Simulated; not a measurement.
# C3H3FO3: one molecule under many settings

How do the results and run time of C3H3FO3 respond when the settings are drawn wide?

Program: an electronic-structure code, Gaussian basis. Level of theory: the settings change from run to run. These are calculated values, not measurements.

## Step 1: The molecule

The geometry comes from an earlier relaxation with PBE0-D4 in a triple-zeta def2 set; it is a stationary point, not always the lowest conformer.

10 atoms, charge 0, spin multiplicity 1.

Atoms are counted from 1 here; the program's logs count them from 0.

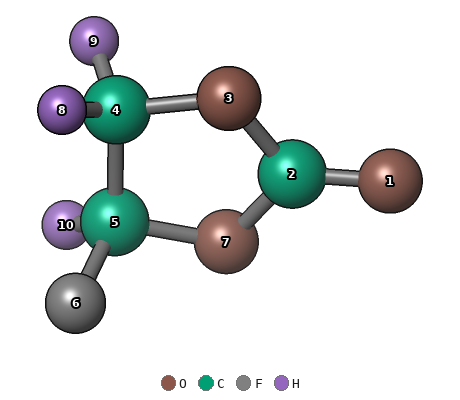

The structure; oxygen brown, carbon teal, fluorine grey, hydrogen purple; atoms are numbered from 1 in the order of the file.

## Step 2: r2SCANh/def2-mTZVP

Set apart from the defaults: D4 dispersion.

File in.yaml:

```yaml
crystal:
  periodic: [false, false, false]
  atoms:
    - {symbol: O, position_ang: [-2.462317, -0.693406, -0.802897]}
    - {symbol: C, position_ang: [-1.367837, -0.418628, -0.457915]}
    - {symbol: O, position_ang: [-0.595543, -1.149574, 0.364248]}
    - {symbol: C, position_ang: [0.691166, -0.562410, 0.460770]}
    - {symbol: C, position_ang: [0.492982, 0.818513, -0.141075]}
    - {symbol: F, position_ang: [0.327772, 1.752657, 0.841568]}
    - {symbol: O, position_ang: [-0.688625, 0.696694, -0.859311]}
    - {symbol: H, position_ang: [0.990749, -0.505335, 1.506189]}
    - {symbol: H, position_ang: [1.408001, -1.158835, -0.107865]}
    - {symbol: H, position_ang: [1.286753, 1.169025, -0.800712]}
basis:
  gaussian: {orbitals: def2-mTZVP}
hamiltonian: {xc: {name: r2SCANh}, dispersion: d4}
output: {forces: true}
```

Launch:

```sh
$ dft run in.yaml --threads 4 --pin off --events-out ev --progress --plain --max-ram 10444MiB
```

Log, shortened:

```text
Functional definition: r2SCANh
  name "r2SCANh"
  cite "Bursch, Neugebauer, Ehlert & Grimme, J. Chem. Phys. 156, 134105 (2022) doi:10.1063/5.0086040"
  cite "Furness, Kaplan, Ning, Perdew & Sun, J. Phys. Chem. Lett. 11, 8208 (2020) doi:10.1021/acs.jpclett.0c02405"
  cite "Furness, Kaplan, Ning, Perdew & Sun, J. Phys. Chem. Lett. 11, 9248 (2020) doi:10.1021/acs.jpclett.0c03077"
  parent r2scan
[...]
1283 factors; their error is unknown
[...]
mean field -12015.88177158 eV, -441.5755104482 hartree, gradient 6.3e-6 eV, S^2 0.000000; 0 other end points of the search recorded, 0 dependent functions left out
[...]
reference -12015.88177990 eV, -441.5755107540 hartree; 27, 27 occupied and 130, 130 virtual orbitals, 1283 factors
Total energy: -12015.93467609 eV, -441.5774546534 hartree
Atom 0 at    -2.462317    -0.693406    -0.802897 Å, force    -0.435265    -0.108815    -0.138756 eV/Å
Atom 1 at    -1.367837    -0.418628    -0.457915 Å, force     0.103482     0.007701     0.052537 eV/Å
Atom 2 at    -0.595543    -1.149574     0.364248 Å, force    -0.103480    -0.273159     0.162226 eV/Å
Atom 3 at     0.691166    -0.562410     0.460770 Å, force     0.315040     0.023013     0.088137 eV/Å
Atom 4 at     0.492982     0.818513    -0.141075 Å, force     0.338040    -0.108544    -0.193979 eV/Å
Atom 5 at     0.327772     1.752657     0.841568 Å, force    -0.059336     0.227284     0.252987 eV/Å
Atom 6 at    -0.688625     0.696694    -0.859311 Å, force    -0.078497     0.230891    -0.227615 eV/Å
Atom 7 at     0.990749    -0.505335     1.506189 Å, force    -0.010681    -0.007547    -0.046803 eV/Å
Atom 8 at     1.408001    -1.158835    -0.107865 Å, force    -0.026919     0.024895     0.019816 eV/Å
Atom 9 at     1.286753     1.169025    -0.800712 Å, force    -0.042384    -0.015719     0.031450 eV/Å
Dipole moment:     0.993317    -0.040331     0.092085 e Å
```

Run time: 4.1 s. Hardware: 4 threads of Arm Neoverse V1, shared host.

Largest force 0.470 eV/Å, dipole 4.80 D.

## Step 3: PBEsol/def2-SVP

Set apart from the defaults: density fitting with def2-universal-jkfit.

Edit in.yaml of step 2 so:

```diff
@@ -14,4 +14,4 @@
 basis:
-  gaussian: {orbitals: def2-mTZVP}
-hamiltonian: {xc: {name: r2SCANh}, dispersion: d4}
+  gaussian: {orbitals: def2-SVP, fitting: {mean_field: def2-universal-jkfit}}
+hamiltonian: {xc: {name: PBEsol}}
 output: {forces: true}
```

The command is unchanged.

Log, shortened:

```text
Functional definition: PBEsol
  name "PBEsol"
  cite "Perdew et al., Phys. Rev. Lett. 100, 136406 (2008) doi:10.1103/PhysRevLett.100.136406"
  cite "Perdew, Burke & Ernzerhof, Phys. Rev. Lett. 77, 3865 (1996) doi:10.1103/PhysRevLett.77.3865"
  parent pbesol
[...]
587 factors; integrals over basis functions are off by at most 2.2e-1 eV
[...]
mean field -11955.42262025 eV, -439.3536776176 hartree, gradient 5.2e-5 eV, S^2 0.000000; 0 other end points of the search recorded, 0 dependent functions left out
[...]
reference -11955.42264461 eV, -439.3536785129 hartree; 27, 27 occupied and 86, 86 virtual orbitals, 587 factors
Total energy: -11955.42264461 eV, -439.3536785129 hartree
Atom 0 at    -2.462317    -0.693406    -0.802897 Å, force    -1.239450    -0.317801    -0.375323 eV/Å
Atom 1 at    -1.367837    -0.418628    -0.457915 Å, force     0.424914     0.103169     0.149565 eV/Å
Atom 2 at    -0.595543    -1.149574     0.364248 Å, force     0.285368    -0.259533     0.319882 eV/Å
Atom 3 at     0.691166    -0.562410     0.460770 Å, force    -0.593570     0.029033    -0.259753 eV/Å
Atom 4 at     0.492982     0.818513    -0.141075 Å, force    -0.403238     0.158804     0.450445 eV/Å
Atom 5 at     0.327772     1.752657     0.841568 Å, force     0.009741     0.074154     0.142747 eV/Å
Atom 6 at    -0.688625     0.696694    -0.859311 Å, force     0.220877     0.312143    -0.267380 eV/Å
Atom 7 at     0.990749    -0.505335     1.506189 Å, force     0.242131     0.076993     0.650390 eV/Å
Atom 8 at     1.408001    -1.158835    -0.107865 Å, force     0.485752    -0.378455    -0.327182 eV/Å
Atom 9 at     1.286753     1.169025    -0.800712 Å, force     0.567475     0.201493    -0.483391 eV/Å
Dipole moment:     0.932268    -0.021470     0.104677 e Å
```

Wall time 0.9 s (4 threads of Arm Neoverse V1, shared host).

Largest force 1.333 eV/Å, dipole 4.51 D.

## Step 4: PBE0-DH/ANO-RCC-VTZP

This run has atoms shaken by 0.08 Å, finite nuclei, the search for lower states set to full.

File in.yaml:

```yaml
crystal:
  periodic: [false, false, false]
  atoms:
    - {symbol: O, position_ang: [-2.417612, -0.732155, -0.815518]}
    - {symbol: C, position_ang: [-1.417817, -0.369882, -0.682487]}
    - {symbol: O, position_ang: [-0.599311, -1.216972, 0.376350]}
    - {symbol: C, position_ang: [0.603280, -0.603636, 0.498896]}
    - {symbol: C, position_ang: [0.613196, 0.827230, -0.195318]}
    - {symbol: F, position_ang: [0.418951, 1.815982, 0.832722]}
    - {symbol: O, position_ang: [-0.798574, 0.548128, -0.794252]}
    - {symbol: H, position_ang: [0.829790, -0.600381, 1.606686]}
    - {symbol: H, position_ang: [1.464956, -1.078487, -0.128968]}
    - {symbol: H, position_ang: [1.203980, 1.226164, -0.705750]}
basis:
  gaussian: {orbitals: ANO-RCC-VTZP, nuclear_model: gaussian}
hamiltonian: {xc: {name: PBE0-DH}}
scf: {lower_state_search: full}
output: {forces: true}
```

The command is unchanged.

Log, shortened:

```text
Functional definition: PBE0-DH
  name "PBE0-DH"
  cite "Brémond & Adamo, J. Chem. Phys. 135, 024106 (2011) doi:10.1063/1.3604569"
  cite "Perdew, Burke & Ernzerhof, Phys. Rev. Lett. 77, 3865 (1996) doi:10.1103/PhysRevLett.77.3865"
[...]
1500 factors; integrals over basis functions are off by at most 9.4e-4 eV
[...]
mean field -12007.21413390 eV, -441.2569806388 hartree, gradient 6.9e-6 eV, S^2 0.000000; 0 other end points of the search recorded, 0 dependent functions left out
7 core orbitals not correlated: weight in the atoms' cores, before any rotation towards them, 1.000 or more for the frozen orbitals, at most 0.000 for the correlated occupied ones
reference -12007.21416971 eV, -441.2569819548 hartree; 20, 20 occupied and 225, 225 virtual orbitals, 1500 factors
second order -46.85596129 eV of doubles, -0.00000000 eV of singles
[...]
Relativity: scalar
Atom 0 at    -2.417612    -0.732155    -0.815518 Å, force   -13.485608    -4.526625    -3.585893 eV/Å
Atom 1 at    -1.417817    -0.369882    -0.682487 Å, force     5.091660    -9.617962     8.254986 eV/Å
Atom 2 at    -0.599311    -1.216972     0.376350 Å, force     0.129364     0.556018    -1.499133 eV/Å
Atom 3 at     0.603280    -0.603636     0.498896 Å, force     3.200583    -0.460512    -0.351271 eV/Å
Atom 4 at     0.613196     0.827230    -0.195318 Å, force   -13.759317    -6.919624    12.918709 eV/Å
Atom 5 at     0.418951     1.815982     0.832722 Å, force    -0.003258    -1.633125    -2.259712 eV/Å
Atom 6 at    -0.798574     0.548128    -0.794252 Å, force    10.801867    16.805979    -4.281328 eV/Å
Atom 7 at     0.829790    -0.600381     1.606686 Å, force     0.427157     0.596114    -1.475532 eV/Å
Atom 8 at     1.464956    -1.078487    -0.128968 Å, force    -1.240821    -0.089571     1.366294 eV/Å
Atom 9 at     1.203980     1.226164    -0.705750 Å, force     8.838372     5.289307    -9.087120 eV/Å
Dipole moment:     0.867830     0.333065    -0.247848 e Å
```

Run time: 35 s. Hardware: 4 threads of Arm Neoverse V1, shared host; peak memory 1.1 GiB.

Largest force 20.432 eV/Å, dipole 4.62 D.

## Step 5: BHLYP/cc-pVTZ-DK

Options: D3(BJ) with three-body dispersion, the search for lower states set to off.

File in.yaml:

```yaml
crystal:
  periodic: [false, false, false]
  atoms:
    - {symbol: O, position_ang: [-2.462317, -0.693406, -0.802897]}
    - {symbol: C, position_ang: [-1.367837, -0.418628, -0.457915]}
    - {symbol: O, position_ang: [-0.595543, -1.149574, 0.364248]}
    - {symbol: C, position_ang: [0.691166, -0.562410, 0.460770]}
    - {symbol: C, position_ang: [0.492982, 0.818513, -0.141075]}
    - {symbol: F, position_ang: [0.327772, 1.752657, 0.841568]}
    - {symbol: O, position_ang: [-0.688625, 0.696694, -0.859311]}
    - {symbol: H, position_ang: [0.990749, -0.505335, 1.506189]}
    - {symbol: H, position_ang: [1.408001, -1.158835, -0.107865]}
    - {symbol: H, position_ang: [1.286753, 1.169025, -0.800712]}
basis:
  gaussian: {orbitals: cc-pVTZ-DK}
hamiltonian: {xc: {name: BHLYP}, dispersion: d3bjatm}
scf: {lower_state_search: off}
output: {forces: true}
```

The command is unchanged.

Log, shortened:

```text
Functional definition: BHLYP
  name "BHLYP"
  cite "Becke, J. Chem. Phys. 98, 1372 (1993) doi:10.1063/1.464304"
  cite "Becke, Phys. Rev. A 38, 3098 (1988) doi:10.1103/PhysRevA.38.3098"
  cite "Lee, Yang & Parr, Phys. Rev. B 37, 785 (1988) doi:10.1103/PhysRevB.37.785"
[...]
1503 factors; their error is unknown
[...]
mean field -12024.37476578 eV, -441.8876222286 hartree, gradient 4.5e-6 eV, S^2 0.000000; 0 other end points of the search recorded, 0 dependent functions left out
[...]
reference -12024.37490009 eV, -441.8876271642 hartree; 27, 27 occupied and 225, 225 virtual orbitals, 1503 factors
Total energy: -12024.62433646 eV, -441.8967937820 hartree
Relativity: scalar
Atom 0 at    -2.462317    -0.693406    -0.802897 Å, force     0.987082     0.252604     0.304452 eV/Å
Atom 1 at    -1.367837    -0.418628    -0.457915 Å, force    -0.499158    -0.121318    -0.165319 eV/Å
Atom 2 at    -0.595543    -1.149574     0.364248 Å, force    -0.105094     0.424362    -0.335280 eV/Å
Atom 3 at     0.691166    -0.562410     0.460770 Å, force     0.202085    -0.071443     0.136231 eV/Å
Atom 4 at     0.492982     0.818513    -0.141075 Å, force     0.071742     0.209031    -0.081439 eV/Å
Atom 5 at     0.327772     1.752657     0.841568 Å, force     0.033085    -0.326967    -0.313822 eV/Å
Atom 6 at    -0.688625     0.696694    -0.859311 Å, force    -0.015892    -0.419920     0.362056 eV/Å
Atom 7 at     0.990749    -0.505335     1.506189 Å, force    -0.113063    -0.019354    -0.358394 eV/Å
Atom 8 at     1.408001    -1.158835    -0.107865 Å, force    -0.252192     0.200265     0.184584 eV/Å
Atom 9 at     1.286753     1.169025    -0.800712 Å, force    -0.308595    -0.127261     0.266931 eV/Å
Dipole moment:     1.017723    -0.034750     0.091727 e Å
Checks for a lower state left out: stability, starts, cluster_reference, orbital_swaps, neighbouring_geometries, increment
```

Run time: 4.1 s. Hardware: 4 threads of Arm Neoverse V1, shared host; peak memory 0.77 GiB.

Largest force 1.063 eV/Å, dipole 4.91 D.

## Step 6: CAM-B3LYP/def2-mTZVP

This run has charge +1, multiplicity 2, D4 dispersion.

Edit in.yaml of step 5 so:

```diff
@@ -14,5 +14,5 @@
 basis:
-  gaussian: {orbitals: cc-pVTZ-DK}
-hamiltonian: {xc: {name: BHLYP}, dispersion: d3bjatm}
-scf: {lower_state_search: off}
-output: {forces: true}
+  gaussian: {orbitals: def2-mTZVP}
+total_charge: 1
+magnetization: {spin_polarized: true, initial_magnetization: 1}
+hamiltonian: {xc: {name: CAM-B3LYP}, dispersion: d4}
```

The command is unchanged.

Log, shortened:

```text
Functional definition: CAM-B3LYP
  name "CAM-B3LYP"
  cite "Yanai, Tew & Handy, Chem. Phys. Lett. 393, 51 (2004) doi:10.1016/j.cplett.2004.06.011"
  cite "Iikura, Tsuneda, Yanai & Hirao, J. Chem. Phys. 115, 3540 (2001) doi:10.1063/1.1383587"
  cite "Becke, Phys. Rev. A 38, 3098 (1988) doi:10.1103/PhysRevA.38.3098"
  cite "Lee, Yang & Parr, Phys. Rev. B 37, 785 (1988) doi:10.1103/PhysRevB.37.785"
  cite "Vosko, Wilk & Nusair, Can. J. Phys. 58, 1200 (1980) doi:10.1139/p80-159"
[...]
  # Exact exchange under (alpha + beta erf(omega r))/r, Becke's under what is left of 1/r.
[...]
1283 factors; their error is unknown
378 factors; integrals over basis functions are off by at most 2.0e-5 eV
[...]
mean field -12006.54972961 eV, -441.2325642316 hartree, gradient 8.4e-6 eV, S^2 0.755898; 4 other end points of the search recorded, 0 dependent functions left out
reference -12006.54982934 eV, -441.2325678965 hartree; 27, 26 occupied and 130, 131 virtual orbitals, 1283 factors
Total energy: -12006.69831116 eV, -441.2380245028 hartree
```

Run time: 14 s. Hardware: 4 threads of Arm Neoverse V1, shared host; peak memory 0.82 GiB.

⟨S²⟩ 0.756.

(Continued in part 2 of 2.)
